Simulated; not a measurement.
# LiTiTe2: a closer look at a trial structure

Program: an electronic-structure code. Level of theory: DFT PBE, scalar-relativistic, plane waves, PAW. These are calculated values, not measurements.

### Step 1. The structure to begin with

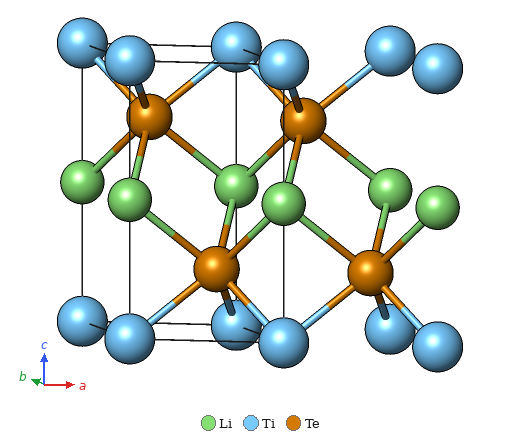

The starting structure, seen slightly off an axis (lithium green, titanium blue, tellurium orange). 2×1×1 cells are drawn. Atoms on the faces are drawn again on the opposite ones.

Structure file:

```xyz
4
Lattice="3.9301 0.0000 0.0000 -1.9650 3.4035 0.0000 0.0000 0.0000 6.9818" Properties=species:S:1:pos:R:3 pbc="T T T"
Li    0.0000    0.0000    3.4909
Ti    0.0000    0.0000    0.0000
Te    1.9650    1.1345    1.6717
Te    0.0000    2.2690    5.3100
```

It is the end of an earlier relaxation with the same method, from a distorted copy of a database structure. At a tolerance of 0.05 Å it has space group P-3m1 (No. 164); it has 23.35 Å³/atom, an uncorrected energy of -0.82 eV/atom over the elements.

### Step 2. Electronic structure at the relaxed geometry

input.yaml

```yaml
crystal:
  lattice:
    - [3.9300641716, 0.0, 0.0]
    - [-1.9650320858, 3.4035354111, 0.0]
    - [0.0, 0.0, 6.9817567607]
  atoms:
    - { symbol: Li, position: [0.0, 0.0, 0.5] }
    - { symbol: Ti, position: [0.0, 0.0, 0.0] }
    - { symbol: Te, position: [0.6666666667, 0.3333333333, 0.239440518] }
    - { symbol: Te, position: [0.3333333333, 0.6666666667, 0.760559482] }
basis:
  ecutwfc: 420
kpoints:
  mp_grid: { grid: [15, 15, 8] }
  band_path:
    path:
      - [[0.0, 0.0, 0.0], [0.5, 0.0, 0.0], [0.33333333, 0.33333333, 0.0], [0.0, 0.0, 0.0], [0.0, 0.0, 0.5], [0.5, 0.0, 0.5], [0.33333333, 0.33333333, 0.5], [0.0, 0.0, 0.5]]
      - [[0.5, 0.0, 0.5], [0.5, 0.0, 0.0]]
      - [[0.33333333, 0.33333333, 0.5], [0.33333333, 0.33333333, 0.0]]
    npoints: 14
hamiltonian:
  xc: pbe
scf:
  occupations: { method: gaussian, width: 0.1 }
  n_extra_bands: 10
output:
  forces: true
  stress: true
  eigenvalues: true
  populations: true
  dos: { projected: true, de: 0.02, nscf_kmesh: { grid: [18, 18, 10] } }
  bader: true
```

Started as:

```console
$ dft run input.yaml --threads 1 --pin off --max-ram 2560MiB --backend cpu --events-out ev --progress --plain --runs-dir out
```

What time and memory should one allow on 1 thread of Arm Neoverse N1, shared host?

About 3.5 min, with a peak of 0.89 GiB.
